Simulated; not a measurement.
## InAs (F-43m): how G0W0 depends on its starting point

How much of the starting functional survives in the G0W0 gap of InAs (F-43m)?

Calculated with an electronic-structure code; G0W0 on several functionals, plane waves, PAW.

The database entry behind the starting cell differs from later determinations by our own check (about 0.4 % short), so it need not match the best structure at ambient conditions.

In doubt: masses and optical values from hybrid runs of this build are listed as unsure (step 3), which bears on the screening that GW takes from such a start.

## 1. The starting structure

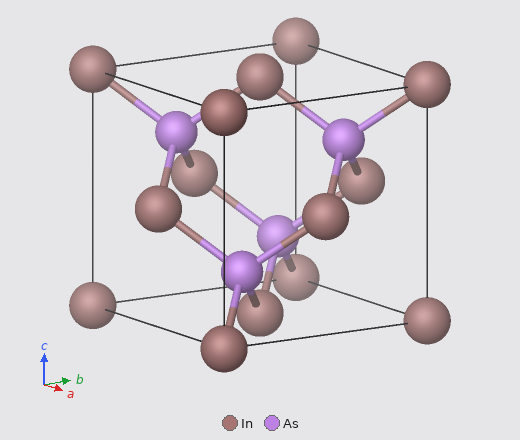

The cell as given, from a free direction (indium brown, arsenic purple). This picture shows the conventional cell, with its axes. Bonds to atoms that aren't drawn are left out. Some periodic images of atoms are drawn too.

The cell and positions come from the Crystallography Open Database and are kept as given unless a step says otherwise.

## 2. G0W0 on r2SCAN

Now the one-shot GW correction: screening in the RPA, then the self-energy of the levels asked for. This step takes PAW set soft_1 files.

This step: G0W0 on r2SCAN, plane waves, PAW; PAW set soft_1.

input.yaml reads:

```yaml
crystal:
  lattice:
    - [0.0, 3.018, 3.018]
    - [3.018, 0.0, 3.018]
    - [3.018, 3.018, 0.0]
  atoms:
    - { symbol: In, position: [0.0, 0.0, 0.0] }
    - { symbol: As, position: [0.25, 0.25, 0.25] }
kpoints:
  mp_grid: { grid: [4, 4, 4] }
hamiltonian:
  xc: r2scan
  pseudopotentials: { kind: paw, paw: { folder: soft_1 } }
scf:
  occupations: { method: fixed }
gw:
  n_empty_bands: 124
  ecut_chi: 100
  qp_bands: [v2, c2]
  qp_kpoints: band_edges
  screening: { model: contour_deformation }
```

Run with:

```
dft run input.yaml --threads 3 --pin off --max-ram 92160MiB --backend cuda --events-out ev --progress --plain --runs-dir out --devices 1 --max-vram 13GiB
```

Numbers of over 12 decimals in the logs are rounded to 6 here.

Log:

```text
GPUs: using 1 of 1 available (devices: 1).
Engine: dft, x86_64-unknown-linux-gnu
Pseudopotentials: kind: paw
Pseudopotential: In, paw, valence charge 13, recommended cutoff 500 eV (meta_gga), soft_1/In.paw
Pseudopotential: As, paw, valence charge 15, recommended cutoff 500 eV (meta_gga), soft_1/As.paw
Functional definition: r2SCAN
  parameter k0 = 0.174
  parameter k1 = 0.065
  parameter a1 = 4.9479
  exchange = r2scan_x(k0 = k0, k1 = k1, a1 = a1)
  correlation = r2scan_c
device memory: the entry about to start is reckoned to put 1.4 GiB on a device that reports 59.5 GiB free (of which the cap on the GPU budget leaves the run 13.0 GiB)
GPU FFT provider: cuFFT
GPU libraries: cuBLAS 13.8.2, cuFFT 12.4.0, cuSOLVER 12.3.4
Crystal: 2 atoms, lattice volume = 54.978 Å³
Basis set: ecut = 500 eV, 1411 PW (Γ), exchange–correlation on 128×128×128 points (64 copies of the dense FFT grid, shifted against one another)
Bands: 18, of which v1, the nominal top of the filled ones, is band 14 counted from 1 (13 counted from 0)
Symmetry: 24 space group operations
Space group: F-43m (ITA 216), of the structure as read, at distance tolerance 3.8e-5 Å
k-points: 8 of 64 (time reversal used)
Non-local potential: In, projectors of the file, l = 0: 2, l = 1: 2, l = 2: 2, l = 3: 1
Non-local potential: As, projectors of the file, l = 0: 2, l = 1: 2, l = 2: 3, l = 3: 1
PAW form: soft (Blöchl's): semilocal exchange-correlation on the pseudo side does not see the compensation charge
PAW frozen core: In, regenerated for the run's functional (the file was generated under x = pbe(κ = 0.804, μ = 0.219515), c = pbe(β = 0.066725))
PAW frozen core: As, regenerated for the run's functional (the file was generated under x = pbe(κ = 0.804, μ = 0.219515), c = pbe(β = 0.066725))
PAW one-centre angular grid: In, 590 points (default); XC on 160 Gauss nodes
PAW one-centre angular grid: As, 590 points (default); XC on 160 Gauss nodes
Initial density: superposition of atomic densities (chi_scale 0.1, normalization cell, long waves kept (reshape's long-wave potential 0.00 eV rms))
Initial wavefunctions: pseudopotential atomic-orbital guess
GPU buffer pool allocated for 32768 grid points (all kernels)
GPU transforms: local potential: pruned to the plane-wave sphere, on 30×32×32; band sums: pruned to the plane-wave sphere, on 32×32×32
Functional: x = r2scan, c = r2scan; τ floored in thin density (d = 2e-4 eV/Å³)
iter 1 solved again at ethr=1.93e-3 eV; its pass at ethr=3.10e-3 eV (dr2=5.40e-1 eV) is discarded
SCF iter   1: F=—  HF=-10477.102046 eV  |F-HF|=—  |Δ(HF+E_count)|=         —  Δρ=3.41e-2  dr2=5.41e-1  dr2_τ=1.33e-2  ethr=1.93e-3  ⟨swp⟩=1.0  Hψ=865  notcnv=0  defer=1
preconditioner: auto → none  [insulator: Δε(μ)=0.209 eV  Ē_g=15.547 eV  n_scr=14 (ndim 8)  ℏωp=21.2 eV  f_vac=0.007  ε∞_Penn≈2.9]
SCF iter   2: F=—  HF=-10477.099782 eV  |F-HF|=—  |Δ(HF+E_count)|=   2.26e-3  Δρ=1.60e-2  dr2=9.51e-2  dr2_τ=1.24e-3  ethr=1.93e-3  ⟨swp⟩=2.2  Hψ=188  notcnv=0  defer=12
SCF iter   3: F=—  HF=-10477.110776 eV  |F-HF|=—  |Δ(HF+E_count)|=   1.10e-2  Δρ=2.85e-3  dr2=7.13e-3  dr2_τ=1.83e-4  ethr=3.40e-4  ⟨swp⟩=2.2  Hψ=288  notcnv=0  defer=10
SCF iter   4: F=—  HF=-10477.107523 eV  |F-HF|=—  |Δ(HF+E_count)|=   3.25e-3  Δρ=8.68e-4  dr2=2.38e-4  dr2_τ=7.40e-6  ethr=2.55e-5  ⟨swp⟩=3.0  Hψ=293  notcnv=0  defer=12
SCF iter   5: F=—  HF=-10477.107568 eV  |F-HF|=—  |Δ(HF+E_count)|=   4.57e-5  Δρ=2.41e-4  dr2=1.09e-5  dr2_τ=4.27e-7  ethr=8.50e-7  ⟨swp⟩=2.0  Hψ=229  notcnv=0  defer=12
SCF iter   6: F=—  HF=-10477.107575 eV  |F-HF|=—  |Δ(HF+E_count)|=   6.87e-6  Δρ=7.36e-5  dr2=1.26e-6  dr2_τ=3.78e-8  ethr=3.91e-8  ⟨swp⟩=2.0  Hψ=253  notcnv=0  defer=2
SCF iter   7: F=-10477.107576 eV  HF=-10477.107576 eV  |F-HF|=5.66e-9  |Δ(HF+E_count)|=   4.50e-7  Δρ=3.68e-6  dr2=9.77e-9  dr2_τ=1.65e-10  ethr=3.57e-10  ⟨swp⟩=3.8  Hψ=596  notcnv=0
SCF 1 converged in 7 iterations: F = -10477.107576 eV  dr2 = 9.77e-9
  greatest PAW one-centre occupation: 0.999 electrons in one spin orbital (limit 2), on the As atom at site 1 (counted from 0), in its partial waves of l = 2
device memory: the entry about to start is reckoned to put 2.1 GiB on a device that reports 57.8 GiB free (of which the cap on the GPU budget leaves the run 13.0 GiB)
NSCF: frozen V_eff on 8 k-points
the band table was solved once the SCF had ended and its energy, with any forces and stress, was formed, with the checks that follow a solve (787 applications of the Hamiltonian). They found nothing against the state; the energy, forces and stress were not computed again (output.eigenvalues in the input reference)
device memory: the entry about to start is reckoned to put 2.5 GiB on a device that reports 58.0 GiB free (of which the cap on the GPU budget leaves the run 13.0 GiB)
NSCF: frozen V_eff on 8 k-points
G₀W₀ screening: q 1/8
[... further progress lines ...]
device memory: the entry about to start is reckoned to put 0.4 GiB on a device that reports 57.3 GiB free (of which the cap on the GPU budget leaves the run 13.0 GiB)
NSCF: frozen V_eff on 1 k-points
SCF converged after 7 iterations
Free energy (F): -10477.107576 eV
Harris-Foulkes:  -10477.107576 eV  (|F-HF|=5.66e-9)
Internal energy: -10477.107576 eV  (E = F + TS)
E sigma→0 (E₀):  -10477.107576 eV
Fermi energy:    7.557064 eV
--- Per-component energies (eV) ---
  E_band       = -332.387901
  E_kinetic    = 317.405773
  E_local      = -3473.797385  (includes V_loc(G=0)·N_el)
  E_nonlocal   = -65.566012
  E_hartree    = 1732.281076
  E_xc         = -197.779900
  E_vxc        = -173.059860  (∫ρ·V_xc dr)
  E_paw        = -6261.359808  (= ΣΔE_a)
  E_vpaw       = -412.534622  (= ΣTr[D̂ρ^β])
  E_aug_tail   = -0.000058  (compensation charges beyond the density's cutoff)
  E_vtau       = 10.606481  (kinetic-family band-sum trace: ∫τ·v_τ [+ j·A + Jᵃ·Aᵃ] dr)
  E_ewald      = -2527.799418
  E_core_change = -0.491845  (= ΣΔE_core)
  E_smearing   = -0.000000  (= −TS)
  E_closure    = -0.000000  (closes the sum)
  Σ components = -10477.107576   (vs F -10477.107576, Δ=0.00e0)
--- Band table (eV; the first three rows and the last of 8) ---
  k-point 0: bands = [... 10 lower, -4.7703, 7.5571, 7.5571, 7.5571, 7.8228, 11.8155, 11.8155, 11.8155]
  k-point 1: bands = [... 10 lower, -4.1294, 3.8322, 6.9663, 6.9663, 9.1739, 12.5524, 12.5524, 13.1542]
  k-point 2: bands = [... 10 lower, -3.2090, 1.6370, 6.5300, 6.5300, 8.8763, 12.5889, 12.5889, 14.8279]
  k-point 7: bands = [... 10 lower, -2.5791, 1.7381, 4.4916, 4.5876, 12.1300, 12.1723, 13.0504, 14.0500]
--- G₀W₀: contour deformation, 8 samples at zero and on the imaginary axis and 2 off it, 64 q-points, 124 empty bands' worth ---
  eigenvalues of the whole cell's RPA ε∞ on this k-mesh (on a slab, of 1 + 4πα/V) = 606.3658, 606.3658, 606.3658; static W/v taken at q = 0 is 0.001649
  bands read: the sum over 138 bands ends inside a degenerate multiplet in 2 slots, whose members it reads at an even weight; the widest, k=1: bands 138 to 139 (counted from 1) at 1/2 each
  gw.qp_kpoints: band_edges: 5 of 8 stored k-points solved, in 1 pass; an edge of the gap read off the rows below is read off those points alone
    valence top: of the k-points left out ik 5 came nearest to being solved in a further pass, in band 14 (counted from 1, as in the quasiparticle table): it holds the edge there only if its correction is more favourable than any solved in that band by at least 1.082 eV; those differ by 0.110 eV
    conduction bottom: of the k-points left out ik 4 came nearest to being solved in a further pass, in band 15 (counted from 1, as in the quasiparticle table): it holds the edge there only if its correction is more favourable than any solved in that band by at least 2.046 eV; those differ by 0.271 eV
    ik  band        ε_KS         Σx   Σc(E_QP)       V_xc       Z   E_QP_lin       E_QP  E_QP is
     0    13      7.5571   -16.8734     1.3588   -15.3760  0.7587     7.4179     7.4184  root
     0    14      7.5571   -16.8734     1.3588   -15.3760  0.7587     7.4179     7.4184  root
     0    15      7.8228   -10.6532    -3.7364   -14.5023  0.7753     7.9359     7.9355  root
     0    16     11.8155    -7.3250    -4.2091   -11.5413  0.7609    11.8227    11.8227  root
     1    13      6.9663   -16.3700     1.4873   -14.7087  0.7552     6.7915     6.7924  root
     1    14      6.9663   -16.3700     1.4873   -14.7087  0.7552     6.7915     6.7924  root
     1    15      9.1739    -9.2138    -3.8440   -13.1335  0.7725     9.2497     9.2495  root
     1    16     12.5524    -7.3626    -4.3867   -11.7590  0.7565    12.5620    12.5620  root
     2    13      6.5300   -16.1849     1.6449   -14.3428  0.7513     6.3315     6.3327  root
     2    14      6.5300   -16.1849     1.6449   -14.3428  0.7513     6.3315     6.3327  root
     2    15      8.8763    -9.0529    -3.8096   -12.9168  0.7757     8.9307     8.9306  root
     2    16     12.5889    -6.9000    -4.3552   -11.2252  0.7532    12.5589    12.5589  root
     3    13      6.0778   -15.7324     1.7194   -13.7947  0.7462     5.8579     5.8595  root
     3    14      6.0778   -15.7324     1.7194   -13.7947  0.7462     5.8579     5.8595  root
     3    15     10.1100    -6.9954    -3.8909   -10.8256  0.7753    10.0494    10.0493  root
     3    16     10.6992    -8.8963    -4.0601   -13.0300  0.7621    10.7731    10.7729  root
     6    13      5.1384   -15.4171     2.0809   -13.0879  0.7328     4.8876     4.8901  root
     6    14      5.1384   -15.4171     2.0809   -13.0879  0.7328     4.8876     4.8901  root
     6    15      9.3504    -6.3392    -3.6875    -9.8686  0.7819     9.1929     9.1923  root
     6    16      9.8953    -7.8771    -3.8663   -11.7409  0.7739     9.8928     9.8928  root
```

It took 8.3 s on 1 × NVIDIA H100 80GB HBM3 (shared by 6 runs) with 3 threads of AMD EPYC 7R13 (Zen 3), shared host; peak memory 1.2 GiB.

This step gave:

| Item | Value |
| --- | --- |
| bands summed | 138 |
| RPA ε∞ on this mesh (eigenvalues) | 606.4, 606.4, 606.4 |
| plane waves in the screening matrix | 137 |
| q-points in the mesh | 64 |
| G0W0 gap on the mesh | 0.5171 eV |
| k of the valence top | 0, 0, 0 |
| k of the conduction bottom | 0, 0, 0 |
| starting gap on the mesh | 0.2657 eV |
| Z at the valence top | 0.7587 |
| Z at the conduction bottom | 0.7753 |
| least direct G0W0 gap on the computed points | 0.5171 eV |

The gap on the mesh goes from 0.27 eV to 0.52 eV, a correction of +0.25 eV. Between the two edge states, bare exchange in place of the xc potential would open the gap by 5.35 eV, and correlation takes back 5.10 eV.

## 3. G0W0 on HSE06

The same correction from a different start measures what one shot leaves open.

This step: G0W0 on HSE06, plane waves, PAW; PAW set soft_1.

Edit input.yaml of step 2 so:

```diff
@@ -11,3 +11,3 @@
 hamiltonian:
-  xc: r2scan
+  xc: hse06
   pseudopotentials: { kind: paw, paw: { folder: soft_1 } }
```

Log:

```text
GPUs: using 1 of 1 available (devices: 1).
[...]
davidson cushion auto → on  (no smearing: the cushion is to keep the highest requested band from converging to the state above it; pin scf.eigensolver.cushion to override)
[...]
GPU FFT provider: cuFFT
GPU libraries: cuBLAS 13.8.2, cuFFT 12.4.0, cuSOLVER 12.3.4
Crystal: 2 atoms, lattice volume = 54.978 Å³
Basis set: ecut = 420 eV, 1067 PW (Γ)
Bands: 18, of which v1, the nominal top of the filled ones, is band 14 counted from 1 (13 counted from 0)
Symmetry: 24 space group operations
[...]
k-points: 8 of 64 (time reversal used)
[...]
GPU buffer pool allocated for 27000 grid points (all kernels)
GPU transforms: local potential and band sums: pruned to the plane-wave sphere, on 30×30×30
[...]
SCF iter   1: F=—  HF=-10454.398369 eV  |F-HF|=—  |Δ(HF+E_count)|=         —  Δρ=3.12e-2  dr2=4.33e-1  ethr=1.00e-1  ⟨swp⟩=5.2  Hψ=428  notcnv=0
[...]
SCF iter   3: F=—  HF=-10454.355214 eV  |F-HF|=—  |Δ(HF+E_count)|=   5.98e-3  Δρ=1.83e-3  dr2=1.57e-3  ethr=6.27e-6  ⟨swp⟩=4.2  Hψ=852  notcnv=0
eigensolver tolerance schedule: the retry pair's looser diagonalisation over-reported the residual by 0.12 of it (diagonalisation noise at 0.12 of the residual, at the tolerance the schedule requests for it); recorded, not acted on — ethr = c·dr2/N_el stays at c = 1.0e-1
SCF iter   4: F=—  HF=-10454.355247 eV  |F-HF|=—  |Δ(HF+E_count)|=   3.26e-5  Δρ=5.28e-4  dr2=7.35e-5  ethr=5.59e-6  ⟨swp⟩=3.0  Hψ=375  notcnv=0
[...]
Free energy (F): -10459.606501 eV
Frozen-core exchange: fock
[...]
Internal energy: -10459.606501 eV  (E = F + TS)
E sigma→0 (E₀):  -10459.606501 eV
Fermi energy:    7.373589 eV
[...]
--- Band table (eV; the first three rows and the last of 8) ---
  k-point 0: bands = [... 10 lower, -5.6602, 7.3736, 7.3736, 7.3736, 7.9877, 12.0431]
  k-point 1: bands = [... 10 lower, -4.9967, 3.4617, 6.7550, 6.7550, 9.3712, 12.8076]
  k-point 2: bands = [... 10 lower, -4.0278, 1.0908, 6.2922, 6.2922, 9.0614, 12.8316]
  k-point 7: bands = [... 10 lower, -3.3581, 1.1997, 4.1473, 4.2594, 12.3660, 12.5533]
  guard bands above this table: 2 of the run's 18 bands. The solve was not asked for them (output.publish_guard_bands: true or output.eigenvalues: true publishes all)
[...]
0    13      7.3736   -16.7320     1.3083   -15.3644  0.7603     7.3142     7.3144  root
     0    14      7.3736   -16.7320     1.3083   -15.3644  0.7603     7.3142     7.3144  root
     0    15      7.9877   -10.4483    -3.7077   -14.1622  0.7753     7.9939     7.9939  root
     0    16     12.0431    -7.1877    -4.1207   -11.1707  0.7621    11.9062    11.9055  root
     1    13      6.7550   -16.2573     1.4251   -14.7604  0.7571     6.6830     6.6833  root
     1    14      6.7550   -16.2573     1.4251   -14.7604  0.7571     6.6830     6.6833  root
     1    15      9.3712    -9.0041    -3.8010   -12.7430  0.7727     9.3092     9.3090  root
     1    16     12.8076    -7.2075    -4.2847   -11.3357  0.7571    12.6520    12.6511  root
[...]
6    13      4.8254   -15.3539     1.9681   -13.3070  0.7376     4.7463     4.7466  root
     6    14      4.8254   -15.3539     1.9681   -13.3070  0.7376     4.7463     4.7466  root
     6    15      9.4887    -6.1997    -3.6386    -9.5963  0.7804     9.2486     9.2466  root
     6    16     10.1070    -7.5771    -3.8041   -11.2149  0.7740     9.9416     9.9407  root
```

The job ended after 20 s (1 × NVIDIA H100 80GB HBM3 (shared by 6 runs) with 3 threads; peak memory 1.2 GiB).

Numbers from this step:

- bands summed: 138
- RPA ε∞ on this mesh (eigenvalues): 71.66, 71.66, 71.66
- plane waves in the screening matrix: 137
- q-points in the mesh: 64
- G0W0 gap on the mesh: 0.6795 eV
- k of the valence top: 0, 0, 0
- k of the conduction bottom: 0, 0, 0
- starting gap on the mesh: 0.6141 eV
- Z at the valence top: 0.7603
- Z at the conduction bottom: 0.7753
- least direct G0W0 gap on the computed points: 0.6795 eV

Against the run with 4×4×4 mesh, 124 empty bands, screening to 100 eV, PAW set soft_1 files on r2SCAN, the gap moves by +0.16 eV, while the start moved by +0.35 eV.

[end of part 1 of 2]

[Paths, hosts, dates, memory and timing lines, banners, echoed tables and standing remarks are left out of the program output.]

[Logs are printed without paths, hosts, clocks, repeated set-up lines and the standing remarks that a program may print on its own settings, such as how far it seeks lower states.]

[Runs of the session that timed out or met a known fault of the program may be left out.]

[Cells called generated may have been cut or substituted from an entry of the Crystallography Open Database or the Materials Project.]

[Hosts, paths, dates, database ids (printed as entryN), source tags and the programs' standing remarks are cut or masked in the printed files.]
